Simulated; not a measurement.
# LiMnF4: parallel and opposed starts

Wanted: the moments of LiMnF4 and the energy of each order that was tried.

Calculated with an electronic-structure code; PBEsol with U = 4 eV on Mn d; plane-wave spin-polarised DFT, collinear, default PAW files, self-consistent single point.

## Step 1: The structure

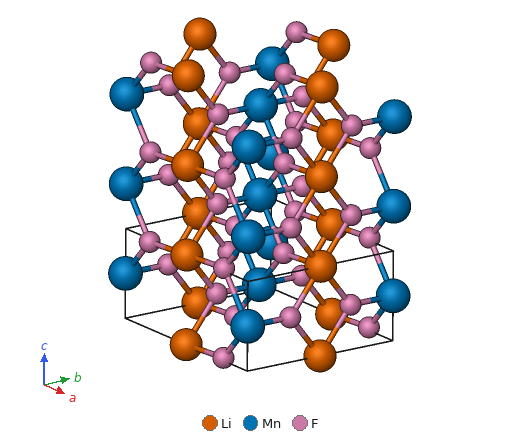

The cell as given, slightly off an axis (lithium orange, manganese blue, fluorine pink). 1×1×3 cells are drawn. This picture shows the conventional cell, with its axes. Some periodic images of atoms are drawn too.

## Step 2: Start 1: ferro +

A self-consistent run from these starting moments shows which magnetic state they lead to.

All moments start parallel, the simplest order.

input.yaml reads:

```yaml
crystal:
  lattice:
    - [3.2816135903, -3.12049215, 0.0]
    - [3.2816135903, 3.12049215, 0.0]
    - [-0.1775902167, 0.0, 3.1137559611]
  atoms:
    - { symbol: Li, position: [0.5, 0.5, 0.0] }
    - { symbol: Mn, position: [0.0, 0.0, 0.5], spin: 4.5 }
    - { symbol: F, position: [0.29304936, 0.70695064, 0.5] }
    - { symbol: F, position: [0.70695064, 0.29304936, 0.5] }
    - { symbol: F, position: [0.19548876, 0.19548876, 0.96662541] }
    - { symbol: F, position: [0.80451124, 0.80451124, 0.03337459] }
magnetization:
  spin_polarized: true
kpoints:
  mp_grid: { grid: [8, 8, 10] }
hamiltonian:
  xc: pbesol
  hubbard:
    sites: [{ species: Mn, l: d, u_eff: 4.0 }]
    projectors: ortho-atomic
scf:
  occupations: { method: fermi_dirac, width: 0.05 }
checkpoint:
  write: ground.run
  compress: false
  write_wavefunctions: false
  write_every: 100000
```

Run with:

```
$ dft run input.yaml --threads 4 --pin off --max-ram 8192MiB --backend cpu --events-out ev --progress --plain --runs-dir out
```

Numbers of over 12 decimals in the logs are rounded to 6 here.

Output:

```text
Engine: dft, aarch64-unknown-linux-gnu
Pseudopotentials: kind: paw
Pseudopotential: Li, paw, valence charge 3, recommended cutoff 420 eV (normal), Li.paw
Pseudopotential: Mn, paw, valence charge 15, recommended cutoff 420 eV (normal), Mn.paw
Pseudopotential: F, paw, valence charge 7, recommended cutoff 420 eV (normal), F.paw
Functional definition: PBEsol
  exchange = pbesol_x
  correlation = pbesol_c
Crystal: 6 atoms, lattice volume = 63.771 Å³
Basis set: ecut = 420 eV, 1257 PW (Γ)
Bands: 32, of which v1, the nominal top of the filled ones, is band 23 counted from 1 (22 counted from 0)
Symmetry: 4 space group operations
Space group: C2/m (ITA 12), of the structure as read, at distance tolerance 4.0e-5 Å
Magnetic group: BNS 12.58 (UNI 65), of the structure as read, at distance tolerance 4.0e-5 Å
k-points: 186 of 640
Non-local potential: Li, projectors of the file, l = 0: 3, l = 1: 2, l = 2: 1
Non-local potential: Mn, projectors of the file, l = 0: 3, l = 1: 2, l = 2: 3, l = 3: 1
Non-local potential: F, projectors of the file, l = 0: 2, l = 1: 2, l = 2: 1
PAW form: soft (Blöchl's): semilocal exchange-correlation on the pseudo side does not see the compensation charge
PAW frozen core: Mn, regenerated for the run's functional, and the local potential with it (the file was generated under x = pbe(κ = 0.804, μ = 0.219515), c = pbe(β = 0.066725))
PAW frozen core: F, regenerated for the run's functional, and the local potential with it (the file was generated under x = pbe(κ = 0.804, μ = 0.219515), c = pbe(β = 0.066725))
PAW one-centre angular grid: Li, 110 points (default); XC on 64 Gauss nodes
PAW one-centre angular grid: Mn, 590 points (default); XC on 64 Gauss nodes
PAW one-centre angular grid: F, 110 points (default); XC on 64 Gauss nodes
Initial density: superposition of atomic densities (chi_scale 0.1, normalization cell, long waves kept (reshape's long-wave potential 0.20 eV rms))
Starting moments: Σ|m| = 4.5 μB on 1 of 6 sites
Initial wavefunctions: pseudopotential atomic-orbital guess
Functional: x = pbesol(κ = 0.804, μ = 0.123457), c = pbesol(β = 0.046)
SCF iter   1: F=—  HF=-7295.320316 eV  |F-HF|=—  |Δ(HF+E_count)|=         —  Δρ=4.79e-1 (↑1.70e-1 ↓4.79e-1)  dr2=2.75e2  dr2_m=1.60e1  M=2.003 μB ∫|m|=2.008 μB  β_m=0.30  ethr=3.10e-3  ⟨swp⟩=5.8  Hψ=49549  notcnv=0  defer=7
preconditioner: auto → Kerker (q_TF=auto, 2.584 Å⁻¹)  [metal: Δε(μ)=0.000 eV  Ē_g=16.312 eV  σ=0.050 eV  W_gap=0.00  n_scr=18 (ndim 8)  ℏωp=27.9 eV  f_vac=0.000  D(μ)=13.04/eV (n_scr^D=236)]
spin=Collinear: Kerker preconditioning applied to the charge; magnetization (m = ρ↑ − ρ↓) channel mixes plain (no charge-response kernel on spin).
SCF iter   2: F=—  HF=-7277.132803 eV  |F-HF|=—  |Δ(HF+E_count)|=    1.82e1  Δρ=1.04e-1 (↑8.59e-2 ↓1.04e-1)  dr2=1.02e1  dr2_m=8.37e-1  M=4.000 μB ∫|m|=4.129 μB  β_m=1.00  ethr=3.10e-3  ⟨swp⟩=4.0  Hψ=38614  notcnv=0  defer=751
preconditioner: auto → Resta (q_TF=auto, 2.584 Å⁻¹)  ε∞=3.4  [insulator: Δε(μ)=0.893 eV  Ē_g=17.982 eV  σ=0.050 eV  W_gap=1.00  n_scr=18 (ndim 8)  ℏωp=27.9 eV  f_vac=0.000  D(μ)=0.00/eV (n_scr^D=0)  ε∞_Penn≈3.4]
spin=Collinear: Resta preconditioning applied to the charge; magnetization (m = ρ↑ − ρ↓) channel mixes plain (no charge-response kernel on spin).
SCF iter   3: F=—  HF=-7275.566840 eV  |F-HF|=—  |Δ(HF+E_count)|=    1.57e0  Δρ=5.10e-2 (↑4.35e-2 ↓5.10e-2)  dr2=2.89e0  dr2_m=2.80e-2  M=4.000 μB ∫|m|=4.194 μB  β_m=1.00  ethr=3.10e-3  ⟨swp⟩=3.5  Hψ=27463  notcnv=0  defer=1349
SCF iter   4: F=—  HF=-7275.704781 eV  |F-HF|=—  |Δ(HF+E_count)|=   1.38e-1  Δρ=1.75e-2 (↑1.75e-2 ↓1.35e-2)  dr2=2.19e-1  dr2_m=4.99e-2  M=4.000 μB ∫|m|=4.245 μB  β_m=0.30  ethr=3.10e-3  ⟨swp⟩=3.6  Hψ=26985  notcnv=0  defer=1382
Mixer restart at iter 4: flushing history
spin-set hold released at iteration 4 (site moments contracting): the magnetisation degrees of freedom join the quasi-Newton model from the next iteration; the mixer history was flushed
SCF iter   5: F=—  HF=-7275.945497 eV  |F-HF|=—  |Δ(HF+E_count)|=   2.41e-1  Δρ=1.09e-2 (↑7.27e-3 ↓1.09e-2)  dr2=7.04e-2  dr2_m=1.62e-2  M=4.000 μB ∫|m|=4.225 μB  β_m=0.55  ethr=4.75e-4  ⟨swp⟩=2.1  Hψ=17075  notcnv=0  defer=1410
SCF iter   6: F=—  HF=-7276.240906 eV  |F-HF|=—  |Δ(HF+E_count)|=   2.95e-1  Δρ=4.72e-3 (↑4.72e-3 ↓4.51e-3)  dr2=1.73e-2  dr2_m=4.50e-3  M=4.000 μB ∫|m|=4.204 μB  β_m=0.68  ethr=1.53e-4  ⟨swp⟩=3.0  Hψ=22027  notcnv=0  defer=1410
SCF iter   7: F=—  HF=-7276.287799 eV  |F-HF|=—  |Δ(HF+E_count)|=   4.69e-2  Δρ=1.52e-3 (↑1.52e-3 ↓8.00e-4)  dr2=1.91e-3  dr2_m=4.76e-4  M=4.000 μB ∫|m|=4.177 μB  β_m=0.79  ethr=3.75e-5  ⟨swp⟩=2.3  Hψ=22167  notcnv=0  defer=1412
SCF iter   8: F=—  HF=-7276.288977 eV  |F-HF|=—  |Δ(HF+E_count)|=   1.18e-3  Δρ=4.73e-4 (↑4.73e-4 ↓4.64e-4)  dr2=2.82e-4  dr2_m=5.95e-5  M=4.000 μB ∫|m|=4.171 μB  β_m=0.89  ethr=4.14e-6  ⟨swp⟩=2.0  Hψ=20378  notcnv=0  defer=1412
SCF iter   9: F=—  HF=-7276.289213 eV  |F-HF|=—  |Δ(HF+E_count)|=   2.35e-4  Δρ=4.32e-4 (↑4.32e-4 ↓4.20e-4)  dr2=2.37e-4  dr2_m=1.32e-5  M=4.000 μB ∫|m|=4.168 μB  β_m=0.79  ethr=6.14e-7  ⟨swp⟩=2.0  Hψ=17085  notcnv=0  defer=1412
SCF iter  10: F=—  HF=-7276.289185 eV  |F-HF|=—  |Δ(HF+E_count)|=   2.79e-5  Δρ=7.72e-5 (↑7.72e-5 ↓5.18e-5)  dr2=3.31e-6  dr2_m=8.40e-7  M=4.000 μB ∫|m|=4.167 μB  β_m=0.83  ethr=5.16e-7  ⟨swp⟩=2.1  Hψ=16141  notcnv=0  defer=1412
SCF iter  11: F=—  HF=-7276.289186 eV  |F-HF|=—  |Δ(HF+E_count)|=   1.72e-6  Δρ=4.08e-5 (↑4.08e-5 ↓3.12e-5)  dr2=1.82e-6  dr2_m=8.46e-8  M=4.000 μB ∫|m|=4.167 μB  β_m=0.91  ethr=7.20e-9  ⟨swp⟩=2.0  Hψ=18428  notcnv=0  defer=1412
iter 12 met the thresholds in force, and the SCF goes on: an eigenvalue changes by 1.21 meV, over its tolerance of 0.50 meV (output.eigenvalues, Limitations)
SCF iter  12: F=-7276.289187 eV  HF=-7276.289187 eV  |F-HF|=3.20e-8  |Δ(HF+E_count)|=   7.40e-8  Δρ=8.37e-6 (↑8.37e-6 ↓6.09e-6)  dr2=6.34e-8  dr2_m=9.57e-9  M=4.000 μB ∫|m|=4.167 μB  β_m=0.95  ethr=2.17e-10  ⟨swp⟩=1.9  Hψ=30102  notcnv=0
iter 13 met the thresholds in force, and the SCF goes on: an eigenvalue changes by 0.90 meV, over its tolerance of 0.50 meV (output.eigenvalues, Limitations)
SCF iter  13: F=-7276.289187 eV  HF=-7276.289187 eV  |F-HF|=1.71e-8  |Δ(HF+E_count)|=   1.53e-8  Δρ=6.18e-6 (↑6.18e-6 ↓2.08e-6)  dr2=2.66e-8  dr2_m=3.54e-9  M=4.000 μB ∫|m|=4.167 μB  β_m=1.00  ethr=1.38e-10  ⟨swp⟩=1.0  Hψ=32422  notcnv=0
Mixer restart at iter 13: flushing history
SCF iter  14: F=-7276.289186 eV  HF=-7276.289187 eV  |F-HF|=2.00e-7  |Δ(HF+E_count)|=   4.76e-8  Δρ=1.10e-5 (↑1.10e-5 ↓8.00e-6)  dr2=2.02e-7  dr2_m=2.79e-9  M=4.000 μB ∫|m|=4.167 μB  β_m=1.00  ethr=5.78e-11  ⟨swp⟩=2.0  Hψ=19030  notcnv=0  defer=1422  κ⁻¹=1.0e0(r=1)
SCF iter  15: F=-7276.289187 eV  HF=-7276.289187 eV  |F-HF|=5.99e-9  |Δ(HF+E_count)|=   4.60e-8  Δρ=2.41e-6 (↑2.41e-6 ↓1.66e-6)  dr2=7.15e-9  dr2_m=3.41e-10  M=4.000 μB ∫|m|=4.167 μB  ethr=5.78e-11  ⟨swp⟩=1.0  Hψ=32422  notcnv=0
SCF 1 converged in 15 iterations: F = -7276.289187 eV  dr2 = 7.15e-9
  greatest PAW one-centre occupation: 1.001 electrons in one spin orbital (limit 2), on the Mn atom at site 1 (counted from 0), in its partial waves of l = 1
SCF converged after 15 iterations
an eigenvalue changed by more than its tolerance at an iteration that met the thresholds in force, so the SCF went on 2 times, its first undamped step at iteration 13: the last check found none over its tolerance
Magnetization: 4.0000 μB (25.0000 up, 21.0000 down)
Absolute magnetization: 4.1777 μB (∫|ρ↑−ρ↓|, with the PAW one-centre terms)
Spin contamination: 0.0393 ħ² per cell (⟨S²⟩ above its minimum at these occupations)
Per-site moments (μB) at R_I (Å): [(0.00120778, 0.823085), (3.251523, 0.754428), (-2.6120238210174693e-5, 0.754428), (-2.6120238210293837e-5, 0.754428), (0.035609, 0.777373), (0.035609, 0.777373)]
Free energy (F): -7276.289187 eV
Harris-Foulkes:  -7276.289187 eV  (|F-HF|=5.99e-9)
Internal energy: -7276.289187 eV  (E = F + TS)
E sigma→0 (E₀):  -7276.289187 eV
Fermi energy:    4.634885 eV
--- Per-component energies (eV) ---
  E_band       = -620.129316
  E_kinetic    = 1142.256774
  E_local      = -5098.160276  (includes V_loc(G=0)·N_el)
  E_nonlocal   = 508.238414
  E_hartree    = 1982.456057
  E_xc         = -435.388786
  E_vxc        = -561.010126  (∫ρ·V_xc dr)
  E_hubbard    = 1.529017  (on-site DFT+U / exact-exchange correction)
  E_vhub       = -6.937392  (the Hubbard potential's part of the band-sum identity)
  E_paw        = -2063.960622  (= ΣΔE_a)
  E_vpaw       = -569.436976  (= ΣTr[D̂ρ^β])
  E_aug_tail   = 0.008349  (compensation charges beyond the density's cutoff)
  E_ewald      = -3313.607533
  E_core_change = 0.339421  (= ΣΔE_core)
  E_smearing   = -0.000000  (= −TS)
  E_closure    = 0.000000  (closes the sum)
  Σ components = -7276.289187   (vs F -7276.289187, Δ=0.00e0)
Occupation matrices written to <dir>
```

It took 25 s on 4 threads of Arm Neoverse V1, shared host; peak memory 0.85 GiB; 89 s of CPU time.

In the SCF lines HF is the Harris–Foulkes energy and dr2 the Hartree energy of the density residual, in eV; the loop may stop once dr2 is under the threshold and the program's other checks hold. Hψ counts applications of the Hamiltonian.

Site moment by atom:

| atom | site moment (μB) |
| --- | --- |
| Li1 | 0.00 |
| Mn2 | 3.25 |
| F3 | 0.00 |
| F4 | 0.00 |
| F5 | 0.04 |
| F6 | 0.04 |

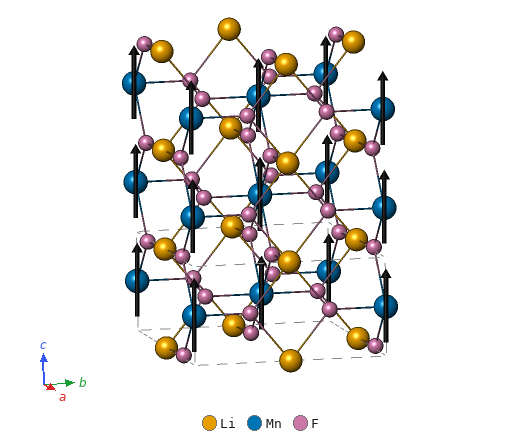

Site moment as arrows, the longest 3.25 μB. Up and down stand for the sign. Arrows give size and sign along the axis of quantisation, drawn up and down the page. 1×1×3 conventional cells are drawn. Some periodic images of atoms are drawn too.

The run ends ferromagnetic, with moments up to 3.25 μB.

## Step 3: Start 2: antiferro q=(1/2,1/2,1/2) +−

Wavevectors q are in fractions of the reciprocal vectors of the first cell as typed.

Opposed moments come next.

The shells start from the occupation matrices of the lowest run so far, in the hope that the orders share one orbital state.

This order needs a doubled cell of 12 atoms.

input.yaml reads:

```yaml
crystal:
  lattice:
    - [6.5632271806, -6.2409843, 0.0]
    - [6.5632271806, 0.0, 0.0]
    - [3.1040233736, -3.12049215, 3.1137559611]
  atoms:
    - { symbol: Li, position: [0.0, 0.5, 0.0] }
    - { symbol: Li, position: [0.5, 0.5, 0.0] }
    - { symbol: Mn, position: [0.75, 0.0, 0.5], spin: 4.5 }
    - { symbol: Mn, position: [0.25, 0.0, 0.5], spin: -4.5 }
    - { symbol: F, position: [0.54304936, 0.70695064, 0.5] }
    - { symbol: F, position: [0.04304936, 0.70695064, 0.5] }
    - { symbol: F, position: [0.95695064, 0.29304936, 0.5] }
    - { symbol: F, position: [0.45695064, 0.29304936, 0.5] }
    - { symbol: F, position: [0.516687295, 0.19548876, 0.96662541] }
    - { symbol: F, position: [0.016687295, 0.19548876, 0.96662541] }
    - { symbol: F, position: [0.983312705, 0.80451124, 0.03337459] }
    - { symbol: F, position: [0.483312705, 0.80451124, 0.03337459] }
magnetization:
  spin_polarized: true
kpoints:
  mp_grid: { grid: [7, 7, 14] }
hamiltonian:
  xc: pbesol
  hubbard:
    occupation_matrices:
      a1_more:
        matrix:
          - [0.8369, 0.1223, 0.0, -0.2268, 0.0]
          - [0.1223, 0.8981, 0.0, 0.1678, 0.0]
          - [0.0, 0.0, 0.9966, 0.0, 0.0007]
          - [-0.2268, 0.1678, 0.0, 0.6751, 0.0]
          - [0.0, 0.0, 0.0007, 0.0, 0.996]
      a1_less:
        matrix:
          - [0.1105, -0.0275, 0.0, 0.0874, 0.0]
          - [-0.0275, 0.1465, 0.0, -0.0354, 0.0]
          - [0.0, 0.0, 0.086, 0.0, -0.012]
          - [0.0874, -0.0354, 0.0, 0.1688, 0.0]
          - [0.0, 0.0, -0.012, 0.0, 0.0833]
    sites:
      - { site: 2, l: d, u_eff: 4.0, starting_ns: [{ spin: up, occupation_matrix: a1_more }, { spin: down, occupation_matrix: a1_less }] }
      - { site: 3, l: d, u_eff: 4.0, starting_ns: [{ spin: up, occupation_matrix: a1_less }, { spin: down, occupation_matrix: a1_more }] }
    projectors: ortho-atomic
scf:
  occupations: { method: fermi_dirac, width: 0.05 }
  lower_state_search: "off"
checkpoint:
  write: ground.run
  compress: false
  write_wavefunctions: false
  write_every: 100000
```

Output:

```text
[...]
Crystal: 12 atoms, lattice volume = 127.543 Å³
Basis set: ecut = 420 eV, 2479 PW (Γ)
Bands: 63, of which v1, the nominal top of the filled ones, is band 46 counted from 1 (45 counted from 0)
Symmetry: 4 space group operations
[...]
k-points: 200 of 686
[...]
Starting moments: Σ|m| = 9 μB on 2 of 12 sites
Starting magnetic order: antiferromagnet; a translation exchanges its spin sublattices: spin-degenerate at every k-point
[...]
SCF iter   1: F=—  HF=-14591.395792 eV  |F-HF|=—  |Δ(HF+E_count)|=         —  Δρ=3.65e-1 (↑3.65e-1 ↓3.65e-1)  dr2=5.62e2  dr2_m=3.41e1  M=0.000 μB ∫|m|=2.480 μB  β_m=0.30  ethr=3.10e-3  ⟨swp⟩=5.8  Hψ=49142  notcnv=0  defer=275
[...]
SCF iter  13: F=-14552.563555 eV  HF=-14552.563555 eV  |F-HF|=1.08e-9  |Δ(HF+E_count)|=   6.50e-8  Δρ=2.49e-6 (↑2.49e-6 ↓2.49e-6)  dr2=1.30e-8  dr2_m=2.25e-9  M=0.000 μB ∫|m|=8.233 μB  ethr=1.09e-10  ⟨swp⟩=3.0  Hψ=29776  notcnv=0
SCF 1 converged in 13 iterations: F = -14552.563555 eV  dr2 = 1.30e-8
[...]
SCF converged after 13 iterations
Magnetization: 0.0000 μB (46.0000 up, 46.0000 down)
Absolute magnetization: 8.2502 μB (∫|ρ↑−ρ↓|, with the PAW one-centre terms)
[...]
Per-site moments (μB) at R_I (Å): [(-3.8840633113839624e-17, 0.823085), (3.871322072405932e-17, 0.823085), (3.244807, 0.754428), (-3.244807, 0.754428), (-0.000276473, 0.754428), (0.000276473, 0.754428), (-0.000276473, 0.754428), (0.000276473, 0.754428), (-0.035238, 0.777373), (0.035238, 0.777373), (-0.035238, 0.777373), (0.035238, 0.777373)]
Free energy (F): -14552.563555 eV
[...]
Internal energy: -14552.563555 eV  (E = F + TS)
E sigma→0 (E₀):  -14552.563555 eV
Fermi energy:    4.488706 eV
[...]
--- Specified on-site occupations, and those of the state reported ---
  electrons in the specified blocks: 9.9956 specified, 9.9953 found
  site 3 (l=d) ↓: largest change of an orbital's occupation 0.0070; electrons 4.4027 specified, 4.3988 found; spectral distance 0.0047
  site 2 (l=d) ↑: largest change of an orbital's occupation 0.0070; electrons 4.4027 specified, 4.3988 found; spectral distance 0.0047
[...]
Occupation matrices written to <dir>
```

It took 41 s on 4 threads; peak memory 2.3 GiB.

Site moment by atom:

| atom | site moment (μB) |
| --- | --- |
| Li1 | 0.00 |
| Li2 | 0.00 |
| Mn3 | 3.24 |
| Mn4 | -3.24 |
| F5 | 0.00 |
| F6 | 0.00 |
| F7 | 0.00 |
| F8 | 0.00 |
| F9 | -0.04 |
| F10 | 0.04 |
| F11 | -0.04 |
| F12 | 0.04 |

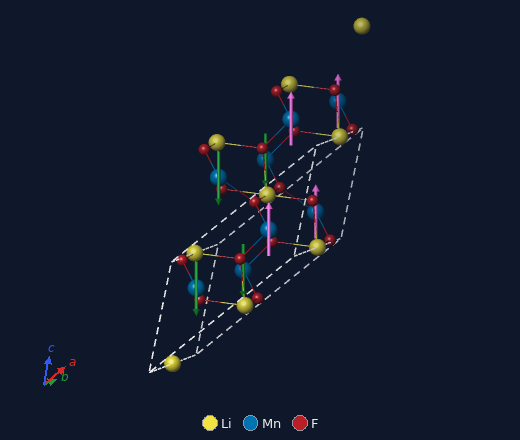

Site moment as arrows, the longest 3.24 μB. Up and down stand for the sign. Arrows give size and sign along the axis of quantisation, drawn up and down the page. The two directions have two colours. Bonds to atoms that aren't drawn are left out. 1×1×2 cells are drawn. Some periodic images of atoms are drawn too.

The run ends antiferromagnetic, with moments up to 3.24 μB, 1.23 meV an atom above the first run in free energy.

## Step 4: Order 3, typed as antiferro q=(0,0,1/2) +−

A self-consistent run from these starting moments shows which magnetic state they lead to.

The shells start from the occupation matrices of the lowest run so far, in the hope that the orders share one orbital state.

This order needs a doubled cell of 12 atoms.

This run holds the same structure in another cell (a 9.057 → 4.528 Å, b 6.563 → 4.528 Å, c 5.391 → 6.238 Å, α 54.8 → 92.4°, β 35.3 → 92.4°, γ 43.6 → 87.1°).

input.yaml, the sections that differ from step 3:

```yaml
crystal:
  lattice:
    - [3.2816135903, -3.12049215, 0.0]
    - [3.2816135903, 3.12049215, 0.0]
    - [-0.3551804334, 0.0, 6.2275119222]
  atoms:
    - { symbol: Li, position: [0.5, 0.5, 0.0] }
    - { symbol: Li, position: [0.5, 0.5, 0.5] }
    - { symbol: Mn, position: [0.0, 0.0, 0.25], spin: 4.5 }
    - { symbol: Mn, position: [0.0, 0.0, 0.75], spin: -4.5 }
    - { symbol: F, position: [0.29304936, 0.70695064, 0.25] }
    - { symbol: F, position: [0.29304936, 0.70695064, 0.75] }
    - { symbol: F, position: [0.70695064, 0.29304936, 0.25] }
    - { symbol: F, position: [0.70695064, 0.29304936, 0.75] }
    - { symbol: F, position: [0.19548876, 0.19548876, 0.483312705] }
    - { symbol: F, position: [0.19548876, 0.19548876, 0.983312705] }
    - { symbol: F, position: [0.80451124, 0.80451124, 0.016687295] }
    - { symbol: F, position: [0.80451124, 0.80451124, 0.516687295] }
kpoints:
  mp_grid: { grid: [8, 8, 5] }
# magnetization, hamiltonian, scf, checkpoint: as in step 3
```

Output:

```text
[...]
Crystal: 12 atoms, lattice volume = 127.543 Å³
Basis set: ecut = 420 eV, 2519 PW (Γ)
Bands: 63, of which v1, the nominal top of the filled ones, is band 46 counted from 1 (45 counted from 0)
Symmetry: 4 space group operations
[...]
k-points: 93 of 320
[...]
Starting moments: Σ|m| = 9 μB on 2 of 12 sites
[...]
Free energy (F): -14552.563862 eV
[...]
Internal energy: -14552.563862 eV  (E = F + TS)
E sigma→0 (E₀):  -14552.563862 eV
Fermi energy:    4.517586 eV
[...]
--- Specified on-site occupations, and those of the state reported ---
  electrons in the specified blocks: 9.9956 specified, 9.9954 found
[...]
Occupation matrices written to <dir>
[key lines of the parts left out:]
SCF converged after 13 iterations
Magnetization: 0.0000 μB (46.0000 up, 46.0000 down)
```

Run time: 39 s. Hardware: 4 threads; peak memory 1.4 GiB.

Site moment by atom:

```csv
atom,site moment (μB)
Li1,0.00
Li2,0.00
Mn3,3.24
Mn4,-3.24
F5,0.00
F6,0.00
F7,0.00
F8,0.00
F9,-0.04
F10,0.04
F11,-0.04
F12,0.04
```

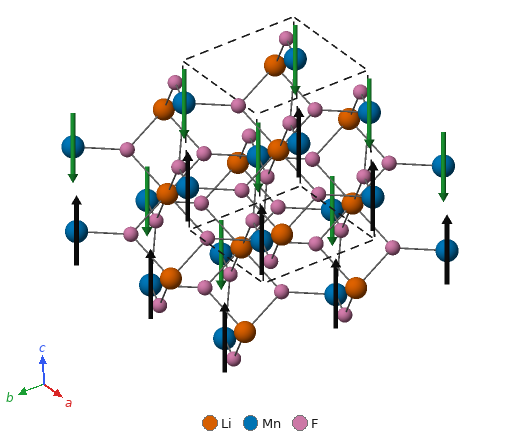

Site moment as arrows, the longest 3.24 μB. Up and down stand for the sign. Arrows give size and sign along the axis of quantisation, drawn up and down the page. The two directions have two colours. 2×2×1 cells are drawn. Some periodic images of atoms are drawn too.

The run ends antiferromagnetic, with moments up to 3.24 μB, 1.21 meV an atom above the first run in free energy.

(Continued in part 2 of 2.)

[Logs and program files are shortened in this print: banners, set-up blocks, solver, clock and traceback lines can be left out without a mark of their own.]

[Logs are printed without paths, hosts, clocks, repeated set-up lines and the standing remarks that a program may print on its own settings, such as how far it seeks lower states.]

[Hosts, paths, dates, database ids (printed as entryN), source tags and the programs' standing remarks are cut or masked in the printed files.]

[Where a cell is said to come from a database of computed structures, the database is the Materials Project.]
